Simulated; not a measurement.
# Y_Sn (0) in a 56-atom cell of Sr2SnO4 (I4/mmm)

How does the lattice of Sr2SnO4 (I4/mmm) respond to Y_Sn at charge 0, and which states lie at the filling edge? The model is a cell of 56 host atoms with 1 Sn taken out and 1 Y put in.

Calculated with an electronic-structure code; plane-wave PAW DFT, PBEsol; relaxation and single points of a defect supercell.

## 1. Starting point

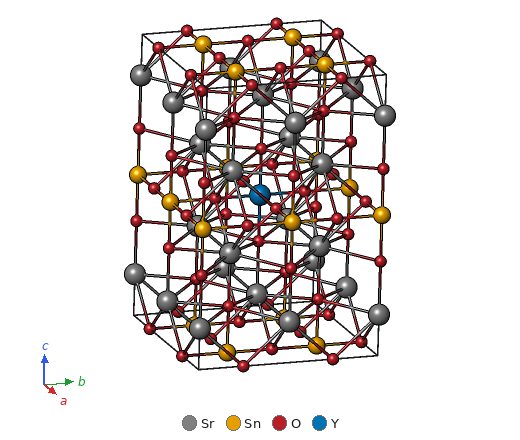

The starting structure, seen slightly off an axis (strontium grey, tin orange, oxygen red, yttrium blue). Some periodic images of atoms are drawn too.

The cell holds 56 atoms: 16 Sr, 7 Sn, 32 O and 1 Y. Cell: a = 8.118 Å, b = 8.118 Å, c = 12.521 Å, α = 90.0°, β = 90.0°, γ = 90.0°. It derives from Sr2SnO4 (space group I4/mmm). Nearest the centre at fractional (0.250, 0.750, 0.500): Y20 at 0.00 Å, O12 at 2.03 Å, O26 at 2.03 Å, O27 at 2.03 Å, O55 at 2.03 Å, O22 at 2.06 Å, O24 at 2.06 Å, Sr31 at 3.40 Å.

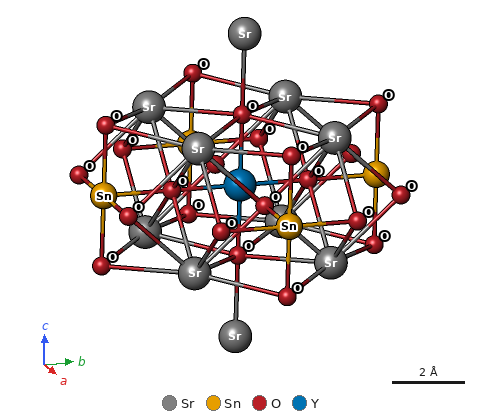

The atoms within 5 Å of the centre.

As a file:

```xyz
56
Lattice="8.1179 0.0000 0.0000 0.0000 8.1179 0.0000 0.0000 0.0000 12.5207" Properties=species:S:1:pos:R:3 pbc="T T T"
Sr    0.0000    0.0000    8.0886
Sr    2.0295    2.0295    1.8283
Sr    0.0000    0.0000    4.4321
Sr    2.0295    2.0295   10.6924
Sn    0.0000    0.0000    0.0000
Sn    2.0295    2.0295    6.2603
O     0.0000    0.0000   10.4600
O     2.0295    2.0295    4.1997
O     0.0000    0.0000    2.0607
O     2.0295    2.0295    8.3210
O     0.0000    2.0295    0.0000
O     2.0295    0.0000    6.2603
O     0.0000    2.0295    6.2603
O     2.0295    0.0000    0.0000
Sr    0.0000    4.0589    8.0886
Sr    2.0295    6.0884    1.8283
Sr    0.0000    4.0589    4.4321
Sr    2.0295    6.0884   10.6924
Sn    0.0000    4.0589    0.0000
Y     2.0295    6.0884    6.2603
O     0.0000    4.0589   10.4600
O     2.0295    6.0884    4.1997
O     0.0000    4.0589    2.0607
O     2.0295    6.0884    8.3210
O     0.0000    6.0884    0.0000
O     2.0295    4.0589    6.2603
O     0.0000    6.0884    6.2603
O     2.0295    4.0589    0.0000
Sr    4.0589    0.0000    8.0886
Sr    6.0884    2.0295    1.8283
Sr    4.0589    0.0000    4.4321
Sr    6.0884    2.0295   10.6924
Sn    4.0589    0.0000    0.0000
Sn    6.0884    2.0295    6.2603
O     4.0589    0.0000   10.4600
O     6.0884    2.0295    4.1997
O     4.0589    0.0000    2.0607
O     6.0884    2.0295    8.3210
O     4.0589    2.0295    0.0000
O     6.0884    0.0000    6.2603
O     4.0589    2.0295    6.2603
O     6.0884    0.0000    0.0000
Sr    4.0589    4.0589    8.0886
Sr    6.0884    6.0884    1.8283
Sr    4.0589    4.0589    4.4321
Sr    6.0884    6.0884   10.6924
Sn    4.0589    4.0589    0.0000
Sn    6.0884    6.0884    6.2603
O     4.0589    4.0589   10.4600
O     6.0884    6.0884    4.1997
O     4.0589    4.0589    2.0607
O     6.0884    6.0884    8.3210
O     4.0589    6.0884    0.0000
O     6.0884    4.0589    6.2603
O     4.0589    6.0884    6.2603
O     6.0884    4.0589    0.0000
```

The host's dielectric constants go in as inputs: (3.97, 3.97, 4.06) for the electrons alone, (40.36, 40.36, 12.61) with the ions, computed on the host (DFPT, PBEsol).

The cell's shortest repeat is 8.1 Å.

The run is spin-polarised, with the moment locked to 1 μB.

## 2. Relaxing the atoms, PBEsol

Each atom starts 0.05 Å or so off its site in a random direction: a symmetric start keeps its symmetry, and would miss off-centre moves and Jahn–Teller distortions. Forces are taken at one point at (¼, ¼, ¼). The electron count is odd, so at least one spin is unpaired; this run locks the moment at 1 μB.

q0_M1.relax/input.yaml

```yaml
crystal:
  lattice:
    - [4.0589347, 0.0, 0.0]
    - [0.0, 4.0589347, 0.0]
    - [0.0, 0.0, 12.52065784]
  atoms:
    - { symbol: Sr, position: [0.0, 0.0, 0.6460198] }
    - { symbol: Sr, position: [0.5, 0.5, 0.1460198] }
    - { symbol: Sr, position: [0.0, 0.0, 0.3539802] }
    - { symbol: Sr, position: [0.5, 0.5, 0.8539802] }
    - { symbol: Sn, position: [0.0, 0.0, 0.0] }
    - { symbol: Sn, position: [0.5, 0.5, 0.5] }
    - { symbol: O, position: [0.0, 0.0, 0.83541901] }
    - { symbol: O, position: [0.5, 0.5, 0.33541901] }
    - { symbol: O, position: [0.0, 0.0, 0.16458099] }
    - { symbol: O, position: [0.5, 0.5, 0.66458099] }
    - { symbol: O, position: [0.0, 0.5, 0.0] }
    - { symbol: O, position: [0.5, 0.0, 0.5] }
    - { symbol: O, position: [0.0, 0.5, 0.5] }
    - { symbol: O, position: [0.5, 0.0, 0.0] }
  supercell: [2, 2, 1]
  defects: [{ substitution: { at: 19, symbol: "Y" } }]
basis:
  ecutwfc: 420
  xc_grid: 2
hamiltonian:
  xc: pbesol
kpoints:
  mp_grid: { grid: [1, 1, 1], shift: [0.25, 0.25, 0.25] }
magnetization:
  spin_polarized: true
  initial_magnetization: 1
  spin_locking: { lock_magnetization: hard }
scf:
  occupations: { method: fixed }
  max_iter: 100
output:
  forces: true
  charged_corrections:
    epsilon: [3.97, 3.97, 4.06]
    static_epsilon: [40.36, 40.36, 12.61]
relax:
  f_tol: 0.02
  max_steps: 80
  random_displacement: { amplitude: 0.05, seed: 7983 }
checkpoint:
  write: "../q0_M1.relax.run"
  compress: false
  write_wavefunctions: true
  write_every: 100000
```

The run is started by

```bash
dft run input.yaml --threads 4 --pin off --max-ram 6594MiB --backend cpu --events-out ev --progress --plain --runs-dir out
```

Numbers of over 12 decimals in the logs are rounded to 6 here.

Log:

```text
[... repeated set-up lines and file paths are left out, and long positions are rounded to six places ...]
Engine: dft, aarch64-unknown-linux-gnu
Pseudopotentials: kind: paw
Pseudopotential: Sr, paw, valence charge 10, recommended cutoff 420 eV (normal), Sr.paw
Pseudopotential: Sn, paw, valence charge 14, recommended cutoff 420 eV (normal), Sn.paw
Pseudopotential: O, paw, valence charge 6, recommended cutoff 420 eV (normal), O.paw
Pseudopotential: Y, paw, valence charge 11, recommended cutoff 420 eV (normal), Y.paw
Functional definition: PBEsol
  exchange = pbesol_x
  correlation = pbesol_c
Crystal: 56 atoms, lattice volume = 825.109 Å³
Basis set: ecut = 420 eV, 16097 PW (Γ), exchange–correlation on 120×120×180 points (8 copies of the dense FFT grid, shifted against one another)
Bands: 287, of which v1, the nominal top of the filled ones, is band 231 counted from 1 (230 counted from 0)
Symmetry: 1 space group operations
k-points: 1
Non-local potential: Sr, projectors of the file, l = 0: 3, l = 1: 2, l = 2: 2
Non-local potential: Sn, projectors of the file, l = 0: 2, l = 1: 2, l = 2: 2, l = 3: 2
Non-local potential: O, projectors of the file, l = 0: 2, l = 1: 2, l = 2: 1
Non-local potential: Y, projectors of the file, l = 0: 3, l = 1: 2, l = 2: 2, l = 3: 1
PAW form: soft (Blöchl's): semilocal exchange-correlation on the pseudo side does not see the compensation charge
PAW frozen core: Sr, regenerated for the run's functional, and the local potential with it (the file was generated under x = pbe(κ = 0.804, μ = 0.219515), c = pbe(β = 0.066725))
PAW frozen core: Sn, regenerated for the run's functional, and the local potential with it (the file was generated under x = pbe(κ = 0.804, μ = 0.219515), c = pbe(β = 0.066725))
PAW frozen core: O, regenerated for the run's functional, and the local potential with it (the file was generated under x = pbe(κ = 0.804, μ = 0.219515), c = pbe(β = 0.066725))
PAW frozen core: Y, regenerated for the run's functional, and the local potential with it (the file was generated under x = pbe(κ = 0.804, μ = 0.219515), c = pbe(β = 0.066725))
PAW one-centre angular grid: Sr, 110 points (default); XC on 64 Gauss nodes
PAW one-centre angular grid: Sn, 590 points (default); XC on 64 Gauss nodes
PAW one-centre angular grid: O, 110 points (default); XC on 64 Gauss nodes
PAW one-centre angular grid: Y, 590 points (default); XC on 64 Gauss nodes
Initial density: superposition of atomic densities (chi_scale 0.1, normalization cell, long waves kept (reshape's long-wave potential 0.26 eV rms))
Starting moments: Σ|m| = 1 μB on 56 of 56 sites
Initial wavefunctions: pseudopotential atomic-orbital guess
Functional: x = pbesol(κ = 0.804, μ = 0.123457), c = pbesol(β = 0.046)
SCF iter   1: F=—  HF=-119341.150874 eV  |F-HF|=—  |Δ(HF+E_count)|=         —  Δρ=3.74e-2 (↑3.45e-2 ↓3.74e-2)  dr2=7.13e1  dr2_m=1.50e-1  M=1.000 μB ∫|m|=1.084 μB  β_m=0.30  ethr=3.10e-3  ⟨swp⟩=6.0  Hψ=1870  notcnv=0  defer=106
preconditioner: auto → Resta (q_TF=auto, 2.476 Å⁻¹)  ε∞=3.7  [insulator: Δε(μ)=0.397 eV  Ē_g=16.136 eV  n_scr=204 (ndim 8)  ℏωp=26.7 eV  f_vac=0.000  ε∞_Penn≈3.7]
spin=Collinear: Resta preconditioning applied to the charge; magnetization (m = ρ↑ − ρ↓) channel mixes plain (no charge-response kernel on spin).
SCF iter   2: F=—  HF=-119328.994322 eV  |F-HF|=—  |Δ(HF+E_count)|=    1.22e1  Δρ=2.22e-2 (↑2.02e-2 ↓2.22e-2)  dr2=2.41e1  dr2_m=9.54e-2  M=1.000 μB ∫|m|=1.080 μB  β_m=0.47  ethr=3.10e-3  ⟨swp⟩=3.5  Hψ=816  notcnv=0  defer=108
SCF iter   3: F=—  HF=-119323.543451 eV  |F-HF|=—  |Δ(HF+E_count)|=    5.45e0  Δρ=2.01e-2 (↑1.08e-2 ↓2.01e-2)  dr2=7.19e0  dr2_m=5.16e-1  M=1.000 μB ∫|m|=1.198 μB  β_m=0.48  ethr=3.10e-3  ⟨swp⟩=3.0  Hψ=1218  notcnv=0  defer=107
SCF iter   4: F=—  HF=-119322.774198 eV  |F-HF|=—  |Δ(HF+E_count)|=   7.69e-1  Δρ=1.37e-2 (↑7.87e-3 ↓1.37e-2)  dr2=4.17e0  dr2_m=1.49e-1  M=1.000 μB ∫|m|=1.170 μB  β_m=0.43  ethr=1.56e-3  ⟨swp⟩=2.5  Hψ=878  notcnv=0  defer=109
SCF iter   5: F=—  HF=-119322.483665 eV  |F-HF|=—  |Δ(HF+E_count)|=   2.91e-1  Δρ=1.24e-2 (↑3.55e-3 ↓1.24e-2)  dr2=1.82e0  dr2_m=2.75e-1  M=1.000 μB ∫|m|=1.220 μB  β_m=0.42  ethr=9.06e-4  ⟨swp⟩=3.0  Hψ=812  notcnv=0  defer=109
SCF iter   6: F=—  HF=-119322.382378 eV  |F-HF|=—  |Δ(HF+E_count)|=   1.01e-1  Δρ=8.77e-3 (↑1.93e-3 ↓8.77e-3)  dr2=9.08e-1  dr2_m=1.45e-1  M=1.000 μB ∫|m|=1.193 μB  β_m=0.58  ethr=3.95e-4  ⟨swp⟩=2.0  Hψ=632  notcnv=0  defer=109
SCF iter   7: F=—  HF=-119322.358267 eV  |F-HF|=—  |Δ(HF+E_count)|=   2.41e-2  Δρ=4.26e-3 (↑1.41e-3 ↓4.26e-3)  dr2=3.11e-1  dr2_m=2.51e-2  M=1.000 μB ∫|m|=1.140 μB  β_m=0.47  ethr=1.97e-4  ⟨swp⟩=2.5  Hψ=761  notcnv=0  defer=109
SCF iter   8: F=—  HF=-119322.383512 eV  |F-HF|=—  |Δ(HF+E_count)|=   2.52e-2  Δρ=1.22e-2 (↑7.14e-4 ↓1.22e-2)  dr2=1.75e0  dr2_m=2.73e-1  M=1.000 μB ∫|m|=1.181 μB  β_m=0.40  ethr=6.74e-5  ⟨swp⟩=2.5  Hψ=739  notcnv=0  defer=109  recentre
SCF iter   9: F=—  HF=-119322.345172 eV  |F-HF|=—  |Δ(HF+E_count)|=   3.83e-2  Δρ=2.94e-3 (↑7.39e-4 ↓2.94e-3)  dr2=1.23e-1  dr2_m=1.51e-2  M=1.000 μB ∫|m|=1.141 μB  β_m=0.42  ethr=6.74e-5  ⟨swp⟩=2.5  Hψ=660  notcnv=0  defer=107
SCF iter  10: F=—  HF=-119322.347157 eV  |F-HF|=—  |Δ(HF+E_count)|=   1.99e-3  Δρ=3.27e-3 (↑4.16e-4 ↓3.27e-3)  dr2=1.44e-1  dr2_m=1.95e-2  M=1.000 μB ∫|m|=1.143 μB  β_m=0.33  ethr=2.68e-5  ⟨swp⟩=2.5  Hψ=585  notcnv=0  defer=109
SCF iter  11: F=—  HF=-119322.344376 eV  |F-HF|=—  |Δ(HF+E_count)|=   2.78e-3  Δρ=3.16e-3 (↑2.28e-4 ↓3.16e-3)  dr2=1.19e-1  dr2_m=1.86e-2  M=1.000 μB ∫|m|=1.142 μB  β_m=0.39  ethr=2.68e-5  ⟨swp⟩=1.5  Hψ=475  notcnv=0  defer=109
SCF iter  12: F=—  HF=-119322.340032 eV  |F-HF|=—  |Δ(HF+E_count)|=   4.34e-3  Δρ=1.93e-3 (↑1.30e-4 ↓1.93e-3)  dr2=4.42e-2  dr2_m=7.12e-3  M=1.000 μB ∫|m|=1.131 μB  β_m=0.35  ethr=2.58e-5  ⟨swp⟩=2.0  Hψ=476  notcnv=0  defer=108
SCF iter  13: F=—  HF=-119322.339034 eV  |F-HF|=—  |Δ(HF+E_count)|=   9.98e-4  Δρ=1.57e-3 (↑1.56e-4 ↓1.57e-3)  dr2=3.00e-2  dr2_m=4.69e-3  M=1.000 μB ∫|m|=1.131 μB  β_m=0.41  ethr=9.59e-6  ⟨swp⟩=1.5  Hψ=554  notcnv=0  defer=109
SCF iter  14: F=—  HF=-119322.350332 eV  |F-HF|=—  |Δ(HF+E_count)|=   1.13e-2  Δρ=1.11e-2 (↑1.81e-4 ↓1.11e-2)  dr2=1.41e0  dr2_m=2.30e-1  M=1.000 μB ∫|m|=1.181 μB  β_m=0.33  ethr=6.52e-6  ⟨swp⟩=2.0  Hψ=549  notcnv=0  defer=109  recentre
SCF iter  15: F=—  HF=-119322.339899 eV  |F-HF|=—  |Δ(HF+E_count)|=   1.04e-2  Δρ=1.81e-3 (↑9.92e-5 ↓1.81e-3)  dr2=3.70e-2  dr2_m=6.11e-3  M=1.000 μB ∫|m|=1.133 μB  β_m=0.28  ethr=6.52e-6  ⟨swp⟩=2.0  Hψ=549  notcnv=0  defer=109
[...]
relax step   7: F+E_penalty+E_count = -119324.60901636 eV  Δ(F+E_penalty+E_count) = -3.436e-2 eV  max|allowed force component| = 2.836e-2 eV/Å  Δτ_max = 0.1202 Å  (12 SCF iters, dr2 threshold 7.76e-7 eV, accepted)
SCF iter   1: F=—  HF=-119324.611074 eV  |F-HF|=—  |Δ(HF+E_count)|=         —  Δρ=9.51e-4 (↑6.15e-4 ↓9.51e-4)  dr2=1.27e-2  dr2_m=9.22e-4  M=1.000 μB ∫|m|=1.139 μB  β_m=0.30  ethr=2.26e-5  ⟨swp⟩=5.5  Hψ=1144  notcnv=0  defer=109
SCF iter   2: F=—  HF=-119324.610914 eV  |F-HF|=—  |Δ(HF+E_count)|=   1.60e-4  Δρ=9.20e-4 (↑4.48e-4 ↓9.20e-4)  dr2=1.16e-2  dr2_m=9.48e-4  M=1.000 μB ∫|m|=1.141 μB  β_m=0.27  ethr=2.76e-6  ⟨swp⟩=2.0  Hψ=675  notcnv=0  defer=109
SCF iter   3: F=—  HF=-119324.610327 eV  |F-HF|=—  |Δ(HF+E_count)|=   5.88e-4  Δρ=4.87e-4 (↑3.52e-4 ↓4.87e-4)  dr2=3.47e-3  dr2_m=2.11e-4  M=1.000 μB ∫|m|=1.140 μB  β_m=0.24  ethr=2.51e-6  ⟨swp⟩=2.0  Hψ=566  notcnv=0  defer=109
SCF iter   4: F=—  HF=-119324.610102 eV  |F-HF|=—  |Δ(HF+E_count)|=   2.24e-4  Δρ=2.45e-4 (↑2.06e-4 ↓2.45e-4)  dr2=1.04e-3  dr2_m=3.24e-5  M=1.000 μB ∫|m|=1.140 μB  β_m=0.29  ethr=7.53e-7  ⟨swp⟩=1.5  Hψ=471  notcnv=0  defer=109
SCF iter   5: F=—  HF=-119324.610059 eV  |F-HF|=—  |Δ(HF+E_count)|=   4.31e-5  Δρ=6.26e-5 (↑5.34e-5 ↓6.26e-5)  dr2=1.00e-4  dr2_m=2.61e-6  M=1.000 μB ∫|m|=1.140 μB  β_m=0.34  ethr=2.25e-7  ⟨swp⟩=2.0  Hψ=725  notcnv=0  defer=104
SCF iter   6: F=—  HF=-119324.610066 eV  |F-HF|=—  |Δ(HF+E_count)|=   7.31e-6  Δρ=3.80e-5 (↑2.83e-5 ↓3.80e-5)  dr2=3.04e-5  dr2_m=1.22e-6  M=1.000 μB ∫|m|=1.140 μB  β_m=0.42  ethr=2.18e-8  ⟨swp⟩=2.0  Hψ=749  notcnv=0  defer=104
SCF iter   7: F=—  HF=-119324.610993 eV  |F-HF|=—  |Δ(HF+E_count)|=   9.26e-4  Δρ=4.06e-5 (↑1.33e-5 ↓4.06e-5)  dr2=2.53e-5  dr2_m=2.20e-6  M=1.000 μB ∫|m|=1.140 μB  β_m=0.35  ethr=6.59e-9  ⟨swp⟩=2.0  Hψ=720  notcnv=0  defer=104
SCF iter   8: F=—  HF=-119324.610992 eV  |F-HF|=—  |Δ(HF+E_count)|=   8.52e-7  Δρ=9.10e-6 (↑6.51e-6 ↓9.10e-6)  dr2=1.36e-6  dr2_m=7.32e-8  M=1.000 μB ∫|m|=1.140 μB  β_m=0.39  ethr=5.50e-9  ⟨swp⟩=2.0  Hψ=578  notcnv=0  defer=104
SCF iter   9: F=—  HF=-119324.610992 eV  |F-HF|=—  |Δ(HF+E_count)|=   3.59e-7  Δρ=5.71e-6 (↑4.41e-6 ↓5.71e-6)  dr2=5.20e-7  dr2_m=2.93e-8  M=1.000 μB ∫|m|=1.140 μB  β_m=0.49  ethr=2.95e-10  ⟨swp⟩=2.0  Hψ=631  notcnv=0  defer=104
SCF iter  10: F=—  HF=-119324.610993 eV  |F-HF|=—  |Δ(HF+E_count)|=   2.33e-7  Δρ=4.15e-6 (↑2.60e-6 ↓4.15e-6)  dr2=2.99e-7  dr2_m=1.45e-8  M=1.000 μB ∫|m|=1.140 μB  β_m=0.47  ethr=1.13e-10  ⟨swp⟩=2.0  Hψ=635  notcnv=0  defer=104
SCF iter  11: F=—  HF=-119324.610993 eV  |F-HF|=—  |Δ(HF+E_count)|=   7.79e-8  Δρ=3.10e-6 (↑9.10e-7 ↓3.10e-6)  dr2=1.49e-7  dr2_m=1.39e-8  M=1.000 μB ∫|m|=1.140 μB  β_m=0.41  ethr=6.48e-11  ⟨swp⟩=2.0  Hψ=664  notcnv=0  defer=104
iter 12 did not close the SCF: its close was put off for a magnetic moment that had not settled (scf_convergence_deferred on its scf_iter line)
SCF iter  12: F=-119324.610993 eV  HF=-119324.610993 eV  |F-HF|=1.34e-9  |Δ(HF+E_count)|=   4.73e-9  Δρ=8.63e-7 (↑5.52e-7 ↓8.63e-7)  dr2=1.33e-8  dr2_m=7.82e-10  M=1.000 μB ∫|m|=1.140 μB  β_m=0.47  ethr=2.17e-11  ⟨swp⟩=3.0  Hψ=1237  notcnv=0
SCF iter  13: F=-119324.610993 eV  HF=-119324.610993 eV  |F-HF|=1.03e-9  |Δ(HF+E_count)|=   2.82e-9  Δρ=3.42e-7 (↑2.78e-7 ↓3.42e-7)  dr2=3.26e-9  dr2_m=5.12e-11  M=1.000 μB ∫|m|=1.140 μB  ethr=2.88e-12  ⟨swp⟩=1.0  Hψ=1217  notcnv=0
SCF 8 converged in 13 iterations: F = -119324.610993 eV  dr2 = 3.26e-9
relax step   8: F+E_penalty+E_count = -119324.61099266 eV  Δ(F+E_penalty+E_count) = -1.976e-3 eV  max|allowed force component| = 1.008e-2 eV/Å  Δτ_max = 0.0219 Å  (13 SCF iters, accepted)
NSCF: frozen V_eff on 1 k-points
the band table was solved once a step of the walk had ended and its energy, with any forces and stress, was formed, with the checks that follow a solve (2787 applications of the Hamiltonian). They found nothing against the state; [...]
SCF converged after 13 iterations
Stability checked in part: among states of this total moment the steps that led to this state did not find it unstable. No probe was made; neither looks for a lower state of another moment (fixed_total_moment; see scf.lower_state_search)
Magnetization: 1.0000 μB (231.0000 up, 230.0000 down)
Absolute magnetization: 1.1395 μB (∫|ρ↑−ρ↓|, with the PAW one-centre terms)
Spin contamination: 0.0022 ħ² per cell (⟨S²⟩ above its minimum at these occupations)
Per-site moments (μB) at R_I (Å): [(-0.00053871, 0.988315), (-6.497893128265222e-5, 0.982267), (-0.000230903, 0.991132), [... 53 left out ...]
Free energy (F): -119324.610993 eV
Harris-Foulkes:  -119324.610993 eV  (|F-HF|=1.03e-9)
Internal energy: -119324.610993 eV  (E = F + TS)
E sigma→0 (E₀):  -119324.610993 eV
Fermi energy:    8.222888 (↑ 8.160165, ↓ 8.222888) eV
--- Per-component energies (eV) ---
  E_band       = -1464.652034
  E_kinetic    = 11206.946930
  E_local      = -28986.924456  (includes V_loc(G=0)·N_el)
  E_nonlocal   = 4662.593014
  E_hartree    = 11302.775075
  E_xc         = -7924.836617
  E_vxc        = -6487.096070  (∫ρ·V_xc dr)
  E_paw        = -78493.538828  (= ΣΔE_a)
  E_vpaw       = -4465.799421  (= ΣTr[D̂ρ^β])
  E_aug_tail   = 0.077905  (compensation charges beyond the density's cutoff)
  E_ewald      = -31097.125438
  E_core_change = 5.421423  (= ΣΔE_core)
  E_smearing   = -0.000000  (= −TS)
  E_closure    = -0.000000  (closes the sum)
  Σ components = -119324.610993   (vs F -119324.610993, Δ=0.00e0)
--- Forces (eV/Å), atoms counted from 1 ---
  atom   1  Sr     0.00536998    -0.00025382     0.00157497
  atom   2  Sr     0.00003892    -0.00170530     0.00328466
  atom   3  Sr     0.00123736     0.00322895     0.00194862
  [... 8 atoms left out ...]
  atom  12  O      0.00428977     0.00335291     0.00024904
  [... 4 atoms left out ...]
  atom  17  Sr     0.00173905    -0.00099857     0.00445882
  [... 2 atoms left out ...]
  atom  20  Y      0.00016827    -0.00025242     0.00014220
  [... 1 atom left out ...]
  atom  22  O      0.00020337    -0.00145870    -0.00968934
  [... 1 atom left out ...]
  atom  24  O     -0.00135020     0.00209603     0.00939044
  [... 1 atom left out ...]
  atom  26  O     -0.00326119    -0.00011727    -0.00088513
  atom  27  O     -0.00434122    -0.00528993    -0.00054131
  [... 3 atoms left out ...]
  atom  31  Sr     0.00059492     0.00110822     0.00148342
  [... 23 atoms left out ...]
  atom  55  O      0.00056284     0.00426453     0.00204329
  [... 1 atom left out ...]
  max |Σ_I F_I| component: 2.49e-5 eV/Å
--- Band table (eV) ---
  k-point 0 ↑: bands = ["-30.2772", "-23.8470", "-23.8270", "-23.8095", [... 279 left out ...] "16.6178", "16.6950", "16.7200", "16.7885"]
  k-point 0 ↓: bands = ["-30.2707", "-23.8469", "-23.8269", "-23.8094", [... 279 left out ...] "16.6217", "16.7010", "16.7283", "16.7920"]
--- Relaxed structure (8 steps of the walk, 8 accepted, 0 SCFs on fresh bases) ---
  F+E_penalty+E_count = -119324.61099266 eV   max|allowed force component| = 1.008e-2 eV/Å
  atoms:
    - { symbol: Sr, position: [-0.003342, -0.014166, 0.650234] }
    - { symbol: Sr, position: [0.262717, 0.250422, 0.146193] }
    - { symbol: Sr, position: [-0.002492, 0.022337, 0.350169] }
    [... 8 atoms left out ...]
    - { symbol: O, position: [0.281021, 0.009111, 0.500112] }
    [... 4 atoms left out ...]
    - { symbol: Sr, position: [-0.001125, 0.486969, 0.351771] }
    [... 2 atoms left out ...]
    - { symbol: Y, position: [0.249532, 0.750172, 0.499912] }
    [... 1 atom left out ...]
    - { symbol: O, position: [0.304461, 0.750703, 0.326353] }
    [... 1 atom left out ...]
    - { symbol: O, position: [0.194762, 0.749637, 0.673498] }
    [... 1 atom left out ...]
    - { symbol: O, position: [0.217896, 0.491235, 0.499773] }
    - { symbol: O, position: [-0.010608, 0.778283, 0.466395] }
    [... 3 atoms left out ...]
    - { symbol: Sr, position: [0.500680, -0.002040, 0.350579] }
    [... 23 atoms left out ...]
    - { symbol: O, position: [0.509664, 0.722099, 0.533437] }
    [... 1 atom left out ...]
```

Run time: 6 min. Hardware: 4 threads of Arm Neoverse V2, shared host; peak memory 2.7 GiB; 23 min of CPU time.

(Continued in part 2 of 2.)

[Logs are printed without paths, hosts, clocks, repeated set-up lines and the standing remarks that a program may print on its own settings, such as how far it seeks lower states.]

[Hosts, paths, dates, database ids (printed as entryN), source tags and the programs' standing remarks are cut or masked in the printed files.]

[A defect's name tells the site on which it was built; relaxed atoms can leave that site.]

[For some hosts the program warned that the k-mesh of the response run may be too coarse for force constants and the static dielectric constant; such warnings are not shown here.]
